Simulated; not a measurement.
# ²⁵Mg MAS NMR of MgF₂ at two fields

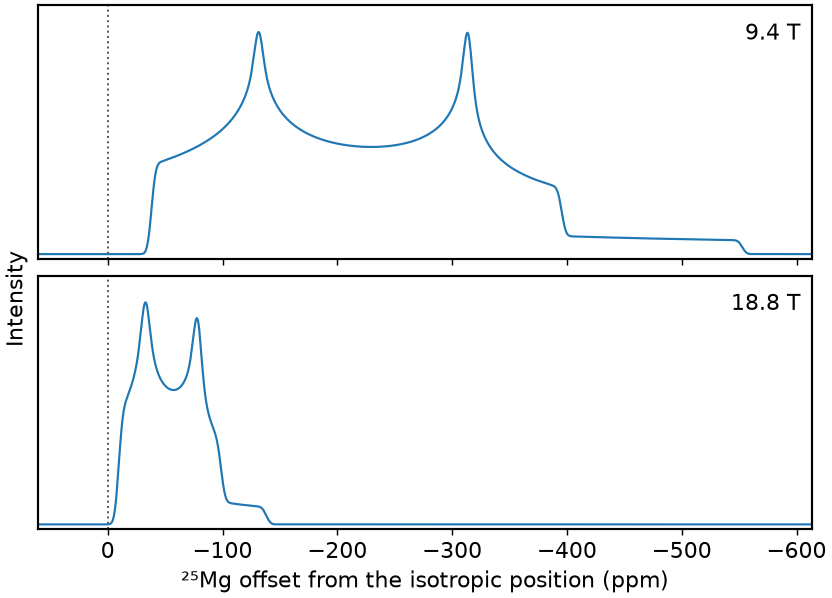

MgF₂ in the orthorhombic space group Imma. The field gradients at the nuclei come from a PBEsol calculation by the program. ²⁵Mg has spin 5/2. Drawn is its central transition under fast spinning, to second order in the quadrupolar coupling, with 6.8 ppm of broadening; dotted lines mark the isotropic shift.

| site | neighbours | atoms in the computed cell | C_Q (MHz) | η |
| --- | --- | --- | --- | --- |
| Mg | five F at 1.89 to 2.01 Å | 2 | 4.67 | 0.30 |

One site gives one such line: its steps and horns come from crystallites in all orientations, not from several sites. The second-order effect pulls the line to the right of its isotropic position, the centre of gravity of Mg by 224.4 ppm at 9.4 T and by 56.1 ppm at 18.8 T. In ppm it falls with the square of the field, so the line also narrows by the same factor, 4.0. MgF₂ normally takes another structure (P4₂/mnm).

Run time: 2.1 s on 4 threads of Arm Neoverse V1, shared host (SCF and fields at the nuclei, PBEsol, MgF2, 6 atoms, k-mesh 5×5×5, cutoff 420 eV).
